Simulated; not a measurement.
# The (110) face of fcc Au (8-atom slab): surface electronic structure, part 2 of 2

Wanted: the bands by layer, the work function or ionisation potential, and valence spectra of the (110) face of fcc Au (8-atom slab). Spin–orbit coupling is left out of the bands unless a step names it.

DFT, PBEsol, plane-wave PAW, scalar-relativistic; PAW set soft_1.

So far, work function, upper face (eV): step 2 (relaxation) 5.07.

### Step 3. Bands by layer

The main run: bands along the zone's path, each state's share in the top and middle regions, the DOS and the planar potential.

File input.yaml:

```yaml
crystal:
  lattice:
    - [4.07, 0.0, 0.0]
    - [0.0, 2.8779245994, 0.0]
    - [0.0, 0.0, 26.072736098]
  atoms:
    - { symbol: Au, position: [1.0, 0.0, 0.6902850752] }
    - { symbol: Au, position: [0.5, 0.5, 0.64168174] }
    - { symbol: Au, position: [1.0, 0.0, 0.5820742888] }
    - { symbol: Au, position: [0.5, 0.5, 0.527595153] }
    - { symbol: Au, position: [1.0, 0.0, 0.472404847] }
    - { symbol: Au, position: [0.5, 0.5, 0.4179257112] }
    - { symbol: Au, position: [1.0, 0.0, 0.35831826] }
    - { symbol: Au, position: [0.5, 0.5, 0.3097149248] }
kpoints:
  mp_grid: { grid: [10, 14, 1] }
scf:
  occupations: { method: fermi_dirac, width: 0.05 }
  n_extra_bands: 10
hamiltonian:
  xc: pbesol
  pseudopotentials: { kind: paw, paw: { folder: soft_1 }, xc_functional: pbe }
output:
  forces: true
  write_potential: true
  volumetric_format: []
  dos:
    projected: true
    de: 0.05
    e_range: [-30, 12]
    method: { smearing: { sigma: 0.15, scheme: gaussian } }
  eigenstates:
    kpoints:
      - [0.5, 0.0, 0.0]
      - [0.45, 0.0, 0.0]
      - [0.4, 0.0, 0.0]
      - [0.35, 0.0, 0.0]
      - [0.3, 0.0, 0.0]
      - [0.25, 0.0, 0.0]
      # [... 40 more points ...]
      - [0.5, 0.07142857, 0.0]
      - [0.5, 0.03571429, 0.0]
    e_range: [-8.0, 4.0]
    unfold:
      supercell_matrix: [[1, 0, 0], [0, 1, 0], [0, 0, 1]]
      layers:
        axis: 3
        edges: [0.156298, 0.388121, 0.421593, 0.578407, 0.611878, 0.843701]
```

On the command line:

```console
dft run input.yaml --threads 8 --pin off --max-ram 22528MiB --backend cpu --events-out ev --progress --plain --runs-dir out
```

Numbers of over 12 decimals in the logs are rounded to 6 here.

Log:

```text
[...]
Crystal: 8 atoms, lattice volume = 305.394 Å³
Basis set: ecut = 420 eV, 6003 PW (Γ), exchange–correlation on 60×40×360 points (8 copies of the dense FFT grid, shifted against one another)
Bands: 86, of which v1, the nominal top of the filled ones, is band 76 counted from 1 (75 counted from 0)
Symmetry: 8 space group operations
[...]
k-points: 48 of 140
[...]
SCF iter   1: F=—  HF=-104071.379539 eV  |F-HF|=—  |Δ(HF+E_count)|=         —  Δρ=4.90e-2  dr2=9.03e0  ethr=3.10e-3  ⟨swp⟩=6.8  Hψ=16316  notcnv=0  defer=12
[...]
SCF iter   9: F=-104068.904785 eV  HF=-104068.904785 eV  |F-HF|=1.20e-8  |Δ(HF+E_count)|=   1.23e-7  Δρ=2.41e-6  dr2=3.45e-8  ethr=6.58e-11  ⟨swp⟩=19.7  Hψ=35883  notcnv=0
SCF 1 converged in 9 iterations: F = -104068.904785 eV  dr2 = 3.45e-8
[...]
NSCF: frozen V_eff on 48 k-points
[...]
SCF converged after 9 iterations
Free energy (F): -104068.904785 eV
[...]
Internal energy: -104068.879175 eV  (E = F + TS)
E sigma→0 (E₀):  -104068.891980 eV
Entropy (-TS):   -0.025610 eV (-3.201 meV/atom)
Fermi energy:    6.206496 eV
[...]
--- Forces (eV/Å), atoms counted from 1 ---
  atom   1  Au     0.00000000     0.00000000     0.00786689
  atom   2  Au     0.00000000     0.00000000     0.00390038
  atom   3  Au     0.00000000     0.00000000     0.00120315
  atom   4  Au    -0.00000000     0.00000000     0.19493129
  atom   5  Au    -0.00000000     0.00000000    -0.19493129
  atom   6  Au    -0.00000000     0.00000000    -0.00120315
  atom   7  Au    -0.00000000     0.00000000    -0.00390038
  atom   8  Au     0.00000000     0.00000000    -0.00786689
  max |Σ_I F_I| component: 1.04e-17 eV/Å
--- Band table (eV; the first three rows and the last of 48) ---
  k-point 0: bands = [... 72 lower, 4.3007, 4.6773, 4.7285, 4.7491, 5.7770, 7.4943, 8.0539, 9.5488, ... 6 higher]
  k-point 1: bands = [... 72 lower, 4.3957, 4.5450, 4.7251, 4.7638, 5.8609, 7.6132, 8.4480, 9.6612, ... 6 higher]
  k-point 2: bands = [... 72 lower, 4.2066, 4.5902, 4.7304, 4.8506, 6.1061, 7.9472, 9.3978, 9.9706, ... 6 higher]
  k-point 47: bands = [... 72 lower, 6.1208, 6.1208, 7.8261, 7.8261, 9.3889, 9.3889, 9.5446, 9.5446, ... 6 higher]
```

The job ended after 24 s (8 threads of Arm Neoverse V1, shared host; peak memory 1.9 GiB; 3.1 min of CPU time).

Reading the cycles: dr2 is the Hartree energy of the density residual (eV), the measure of convergence; HF is the Harris–Foulkes estimate of the energy, which meets the free energy F at convergence.

This step gave:

| Item | Value |
| --- | --- |
| free energy | -104068.9048 eV |
| energy at zero smearing | -104068.8920 eV |
| smearing term TS | 0.02561 eV |
| Fermi energy | 6.206 eV |
| zero of energy | Fermi level |
| share of occupied states in no projected shell | 0.0138 of the occupied states in the window |
| DOS at the Fermi level | 2.946 states/eV/cell |
| work function, upper face | 5.111 eV |
| work function, lower face | 5.111 eV |

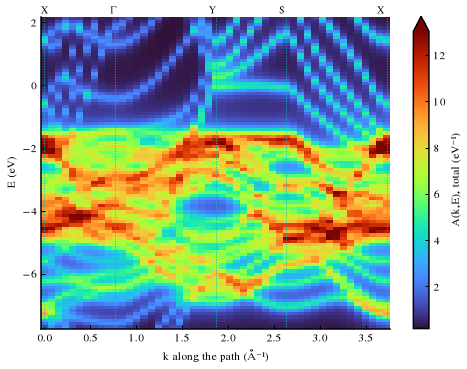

A(k,E), total over k along the path and E. Zero: Fermi level.

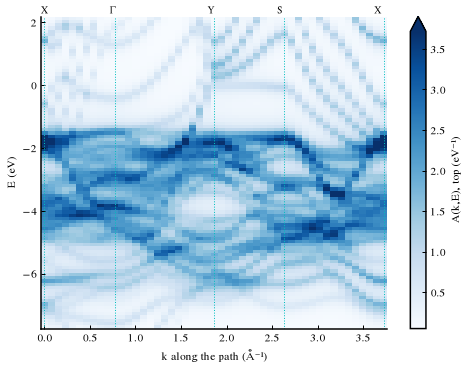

A(k,E), top over k along the path and E. Zero: Fermi level.

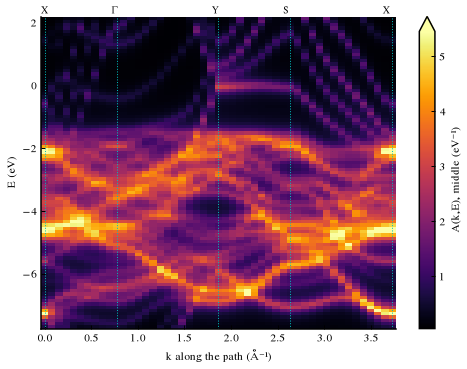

A(k,E), middle over k along the path and E. Zero: Fermi level.

Peaks of A(k,E) at the labelled points: for each region the eleven nearest the zero at most, each over 6 % of that point's highest, and the highest may be left out; weight and spread sum the levels within three half widths or 0.3 eV, so near peaks share levels. Peaks of the spectral function, the first 40 of 121 rows:

| point | weight on | E (eV) | A (1/eV) | weight near the peak | rms spread of levels (eV) |
| --- | --- | --- | --- | --- | --- |
| X | total | -7.24 | 9.421 | 6 | 0.128 |
| X | total | -6.24 | 5.104 | 2 | 0 |
| X | total | -5.6 | 5.323 | 2 | 0 |
| X | total | -4.56 | 13.5 | 10 | 0.199 |
| X | total | -4.12 | 9.604 | 12 | 0.315 |
| X | total | -3.86 | 9.81 | 10 | 0.282 |
| X | total | -3.24 | 7.46 | 6 | 0.243 |
| X | total | -2.92 | 6.714 | 4 | 0.158 |
| X | total | -2.04 | 14.69 | 12 | 0.208 |
| X | total | -0.6 | 4.778 | 2 | 0 |
| X | total | 1.42 | 4.37 | 2 | 0 |
| X | top | -5.6 | 0.869 | 0.271 | 0 |
| X | top | -4.88 | 1.873 | 1.482 | 0.164 |
| X | top | -4.56 | 2.561 | 2.027 | 0.227 |
| X | top | -4.28 | 2.475 | 2.648 | 0.279 |
| X | top | -4.1 | 2.566 | 2.512 | 0.254 |
| X | top | -3.84 | 2.891 | 2.404 | 0.217 |
| X | top | -3.24 | 2.066 | 1.589 | 0.234 |
| X | top | -2.92 | 1.503 | 0.976 | 0.156 |
| X | top | -1.78 | 4.376 | 3.612 | 0.186 |
| X | top | -0.6 | 1.36 | 0.566 | 0 |
| X | top | 1.42 | 1.801 | 0.833 | 0 |
| X | middle | -7.26 | 5.509 | 2.881 | 0.086 |
| X | middle | -6.22 | 0.63 | 0.124 | 0 |
| X | middle | -5.6 | 2.523 | 1.028 | 0 |
| X | middle | -4.58 | 6.096 | 4.235 | 0.164 |
| X | middle | -3.74 | 3.047 | 2.261 | 0.212 |
| X | middle | -3.22 | 2.211 | 1.914 | 0.253 |
| X | middle | -2.92 | 2.499 | 1.315 | 0.155 |
| X | middle | -2.08 | 6.014 | 4.13 | 0.167 |
| X | middle | -0.6 | 1.394 | 0.584 | 0 |
| X | middle | 1.42 | 0.427 | 0.182 | 0 |
| Γ | total | -4.52 | 11.79 | 9 | 0.217 |
| Γ | total | -3.86 | 10.83 | 8 | 0.233 |
| Γ | total | -3.26 | 8.771 | 9 | 0.278 |
| Γ | total | -2.88 | 9.777 | 8 | 0.226 |
| Γ | total | -1.94 | 8.332 | 5 | 0.214 |
| Γ | total | -1.5 | 7.336 | 6 | 0.221 |
| Γ | total | -0.44 | 2.499 | 1 | 0 |
| Γ | total | 1.3 | 2.388 | 1 | 0 |

The DOS has structure finer than the step of the table below, so its rows give means over 1 eV, whole bins alone (the curve runs from -11.4 to 3.88 eV). Peaks (eV: height): total -6.2: 13.1, -4.2: 20.8, -3.5: 16.9, -1.9: 21.7; Au 5d -4.2: 19.6, -1.9: 21.1; Au 6s -7.1: 2.20, -0.3: 1.43, 1.4: 1.69, 3.7: 1.59; Au 6p* 0.0: 0.680, 1.4: 1.24, 2.6: 1.48, 3.7: 1.51.

* holds the states left over by the projection beside any projected weight of its own. The DOS by E, zero at the Fermi level; means over each step; values in states/eV/cell:

| E (eV) | total | Au 5d | Au 6s | Au 6p* |
| --- | --- | --- | --- | --- |
| -10 | 0.0440 | 1.7e-4 | 0.0435 | 2.9e-4 |
| -9 | 0.494 | 0.0101 | 0.479 | 0.00534 |
| -8 | 1.12 | 0.124 | 0.978 | 0.0168 |
| -7 | 5.21 | 3.21 | 1.95 | 0.0462 |
| -6 | 11.6 | 10.2 | 1.35 | 0.104 |
| -5 | 15.6 | 14.7 | 0.671 | 0.196 |
| -4 | 16.8 | 15.8 | 0.710 | 0.288 |
| -3 | 15.9 | 15.2 | 0.498 | 0.190 |
| -2 | 16.9 | 16.3 | 0.465 | 0.120 |
| -1 | 2.89 | 1.84 | 0.895 | 0.159 |
| 0 | 2.60 | 0.856 | 1.26 | 0.479 |
| 1 | 2.37 | 0.491 | 1.18 | 0.693 |
| 2 | 2.71 | 0.342 | 1.31 | 1.05 |
| 3 | 2.35 | 0.208 | 1.06 | 1.09 |

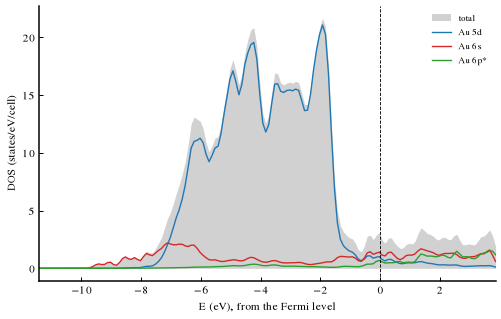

DOS, plotted against E.

This run's widths, added to any smearing of the DOS itself: Gaussian 0.6 eV, Lorentzian 0.1 eV plus 0.03 an eV of depth. The intensity by binding energy, zero at the Fermi level; values in % of the maximum within 13 eV:

```
binding energy (eV)  21.2 eV  40.8 eV  250 eV  1486.7 eV  9251.7 eV
                 -1    0.838    0.783   0.867      0.874      0.922
                  0     4.25     3.64    5.55       4.79       6.18
                  1     15.5     14.6    17.3       16.2       18.0
                  2     98.7     98.5    98.7       98.7       98.8
                  3     89.1     87.5    89.0       90.3       91.0
                  4     87.0     80.9    86.2       90.5       92.5
                  5     78.1     67.3    76.8       84.0       86.9
                  6     48.3     35.0    48.0       56.1       61.0
                  7     16.1     9.95    17.5       20.6       25.4
                  8     2.67     1.88    4.05       3.56       5.58
                  9     1.01    0.759    1.62       1.35       2.30
                 10    0.554    0.443   0.666      0.660      0.867
                 11    0.371    0.304   0.395      0.419      0.480
```

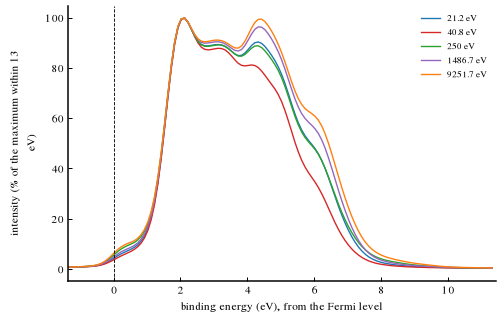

Intensity, plotted against binding energy.

Maxima picked by a test of local sharpness, so broad peaks and shoulders can be missing; peaks within 0.45 eV of a curve's cut are left out. Valence peaks, by row:

| photon energy (eV) | binding energy (eV) | height (% of the maximum within 13 eV) | main shell | its share (%) |
| --- | --- | --- | --- | --- |
| 21.2 | 4.3 | 90.35 | Au 5d | 99.76 |
| 21.2 | 3.1 | 89.29 | Au 5d | 99.82 |
| 21.2 | 2.1 | 100 | Au 5d | 99.88 |
| 40.8 | 3.15 | 87.8 | Au 5d | 99.97 |
| 40.8 | 2.1 | 100 | Au 5d | 99.98 |
| 250 | 4.3 | 88.86 | Au 5d | 97.9 |
| 250 | 3.15 | 89.2 | Au 5d | 98.42 |
| 250 | 2.1 | 100 | Au 5d | 98.79 |
| 1487 | 4.35 | 96.42 | Au 5d | 99.41 |
| 1487 | 3.1 | 90.41 | Au 5d | 99.56 |
| 1487 | 2.1 | 100 | Au 5d | 99.65 |
| 9252 | 4.4 | 99.5 | Au 5d | 97.84 |
| 9252 | 3.1 | 91.08 | Au 5d | 98.37 |
| 9252 | 2.1 | 100 | Au 5d | 98.7 |

The planar mean, electrostatic potential oscillates, so the rows of the table below give means over windows of 1.45 Å about each position, cut where the curve ends. Its maxima inside the range that stand out by 2 % of the span (Å: eV): 10.1: -5.73, 11.6: -7.81, 13.0: -7.56, 14.5: -7.81, 15.9: -5.73. Its minima: 8.7: -9.87, 11.0: -9.24, 12.3: -9.46, 13.8: -9.46, 15.1: -9.24, 17.4: -9.87.

From the Fermi level. Table of planar mean, electrostatic potential by z; means over each step:

| z (Å) | planar mean, electrostatic potential (eV) |
| --- | --- |
| 0.72 | 5.11 |
| 2.17 | 5.11 |
| 3.62 | 5.11 |
| 5.07 | 5.09 |
| 6.52 | 4.08 |
| 7.97 | -7.03 |
| 9.42 | -8.51 |
| 10.87 | -8.07 |
| 12.32 | -8.53 |
| 13.77 | -8.53 |
| 15.22 | -8.04 |
| 16.67 | -8.58 |
| 18.12 | -6.82 |
| 19.57 | 4.15 |
| 21.02 | 5.09 |
| 22.47 | 5.11 |
| 23.92 | 5.11 |
| 25.37 | 5.11 |

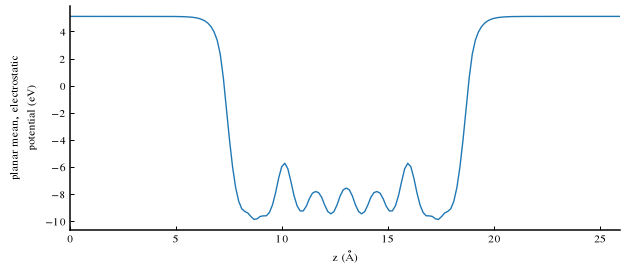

Planar mean, electrostatic potential against z.

Shapes are the site's partial DOS without matrix elements, which overweights lines from ligand s bands. Table of intensity, Au L-beta5 by emission energy less the core level's binding energy, zero at the Fermi level; read off at these points:

| emission energy less the core level's binding energy (eV) | intensity, Au L-beta5 (% of the unpolarised maximum) |
| --- | --- |
| -11.0 | 18.3 |
| -10.0 | 24.2 |
| -9.0 | 32.8 |
| -8.0 | 45.2 |
| -7.0 | 61.4 |
| -6.0 | 78.8 |
| -5.0 | 93.0 |
| -4.0 | 99.7 |
| -3.7 | 100.0 |
| -3.0 | 97.1 |
| -2.0 | 85.1 |
| -1.0 | 67.1 |
| 0.0 | 49.3 |
| 1.0 | 35.4 |

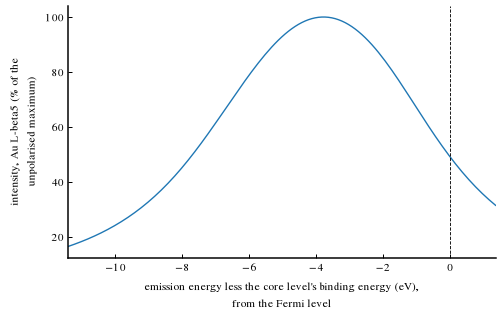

Intensity, Au L-beta5, plotted against emission energy less the core level's binding energy.

Window up to 3.9 eV. Shell moments, by row:

```
element  shell  occupied states an atom  centre of occupied part (eV)  rms width of occupied part (eV)  centre up to the window's top (eV)  rms width up to the window's top (eV)
     Au     6s                    1.087                        -5.067                            2.681                              -2.618                                  4.034
     Au    6p*                   0.1691                        -3.162                            2.086                               0.808                                  2.793
     Au     5d                    9.741                        -3.872                            1.549                              -3.772                                  1.702
```

Broadened DOS, unweighted empty DOS against E, zero at the Fermi level; read off at these points:

```
E (eV)  broadened DOS, unweighted empty DOS (states/eV/cell)
 -0.93                                                5.3e-4
 -0.62                                                0.0217
 -0.33                                                 0.270
 -0.03                                                  1.14
  0.07                                                  1.49
  0.38                                                  2.11
  0.68                                                  2.07
  0.97                                                  2.24
  1.38                                                  2.87
  1.57                                                  2.94
  1.68                                                  2.89
  1.98                                                  2.68
  2.27                                                  2.61
  2.67                                                  2.41
  2.98                                                  2.24
  3.27                                                  2.43
```

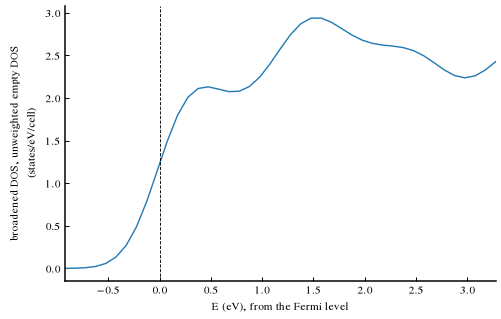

Broadened DOS, unweighted empty DOS against E.

The spectra weight each projected shell by its atomic cross section (Dirac–Hartree–Slater) and angular factor, for unpolarised light with the analyser at 54.7° from the beam. Broadening, on top of any smearing of the DOS itself: a Gaussian of 0.6 eV and a Lorentzian of 0.1 eV plus 0.03 times the binding energy (full widths), Fermi edge at 300 K. Each atom is damped by exp[−depth/(λ cos θ)], θ = 75° from the normal, λ from the universal curve. Curves are cut 10 eV under the photon energy, above any shell that the free atom's threshold puts out of reach, or at the lower edge of the window: 11.2 eV at 21.2 eV, 11.4 eV at 40.8 eV, 11.4 eV at 250 eV, 11.4 eV at 1486.7 eV and 11.4 eV at 9251.7 eV. A star in tables and legends marks shells that hold the states left over by the projection (1.4 % of the filled ones), a stand-in for orbitals that the files don't project on. Dipole terms alone, which is rough above 3 keV; no background, satellites or final-state effects.

How the area divides among the shells (%):

```csv
shell,21.2 eV,40.8 eV,250 eV,1486.7 eV,9251.7 eV
Au 6s,0.3,0.0,4.2,1.2,4.6
Au 5d,99.6,99.9,95.6,98.7,95.2
```

Regions along c: top from 16.0 to 22.0 Å, middle from 11.0 to 15.1 Å.

States with weight above 0.08 nearest the zero at X of the zone, within the window kept, -8.0 to 2.1 eV (levels that the program groups as degenerate share a row):

```csv
E (eV),"weight, total","weight, top","weight, middle"
-2.91,2.00,0.40,0.80
-2.34,2.00,0.22,1.02
-2.16,2.00,0.43,0.95
-2.05,2.00,0.22,1.35
-2.00,2.00,0.65,0.45
-1.83,2.00,0.92,0.12
-1.71,2.00,0.75,0.24
-1.59,2.00,0.65,0.51
-0.60,2.00,0.57,0.58
1.42,2.00,0.83,0.18
```

States with weight above 0.08 nearest the zero at Y of the zone, within the window kept, -8.0 to 2.1 eV (levels that the program groups as degenerate share a row):

```csv
E (eV),"weight, total","weight, top","weight, middle"
-2.25,2.00,0.53,0.82
-2.21,2.00,0.62,0.58
-1.90,2.00,0.48,0.65
-1.81,2.00,0.79,0.24
-1.70,2.00,0.40,0.77
-1.56,2.00,0.45,0.76
-0.07,2.00,0.19,1.27
0.26,2.00,0.55,0.46
0.63,2.00,0.69,0.54
1.39,2.00,0.64,0.46
```

States with weight above 0.08 nearest the zero at S of the zone, within the window kept, -8.0 to 2.1 eV (levels that the program groups as degenerate share a row):

```csv
E (eV),"weight, total","weight, top","weight, middle"
-3.28,2.00,0.68,0.47
-3.19,2.00,0.65,0.61
-2.98,2.00,0.54,0.44
-2.27,2.00,0.50,0.72
-1.94,2.00,0.08,1.54
-1.80,2.00,0.61,0.43
-1.70,2.00,0.75,0.23
-1.58,2.00,0.67,0.44
-0.09,2.00,0.45,0.79
1.62,2.00,0.62,0.48
```

The largest force component on a free atom is 0.008 eV/Å, so the atoms are at rest for these settings too. The work function differs by 0.04 eV from that of the relaxation's coarser mesh, a measure of the mesh error. At the Fermi level the DOS is 2.95 states/eV a cell.

### Step 4. What came out

```yaml
work_function: 5.11 eV
au_5d_centre_of_the_filled_part_above_minus_10_ev_from_the_plotted_curve_middle: -4.10 eV
au_5d_centre_of_the_filled_part_above_minus_10_ev_from_the_plotted_curve_layer_1: -3.43 eV
au_5d_centre_of_the_filled_part_above_minus_10_ev_from_the_plotted_curve_layer_3: -4.05 eV
```

In words: The Fermi level of the (110) face of fcc Au (8-atom slab) lies 5.11 eV below the vacuum. Only the strongest levels a point were stored, too few to count surface states. At 21.2 eV the valence spectrum has its highest listed peaks within 10.8 eV at 2.1 eV (Au 5d), 3.1 eV (Au 5d) and 4.3 eV (Au 5d). At 1486.7 eV the valence spectrum has its highest listed peaks within 11 eV at 2.1 eV (Au 5d), 3.1 eV (Au 5d) and 4.3 eV (Au 5d). The shell named is the one with most of the intensity, cross sections included, not always the one with most states there. Small or evenly spaced maxima in the DOS and spectra can be ripples of the k-mesh or the slab's few quantum-well levels. Spin–orbit coupling is left out, which matters for the heavy atoms here. The slab's own atoms span 9.9 Å, so bulk bands appear as a few quantum-well levels, and states of the two faces can mix.

[Logs are printed without paths, hosts, clocks, repeated set-up lines and the standing remarks that a program may print on its own settings, such as how far it seeks lower states.]

[Hosts, paths, dates, database ids (printed as entryN), source tags and the programs' standing remarks are cut or masked in the printed files.]

[Maps of the electrostatic potential energy from the program leave out the sawtooth potential of an applied field or a dipole correction, so their vacuum need not be flat; work functions include it.]
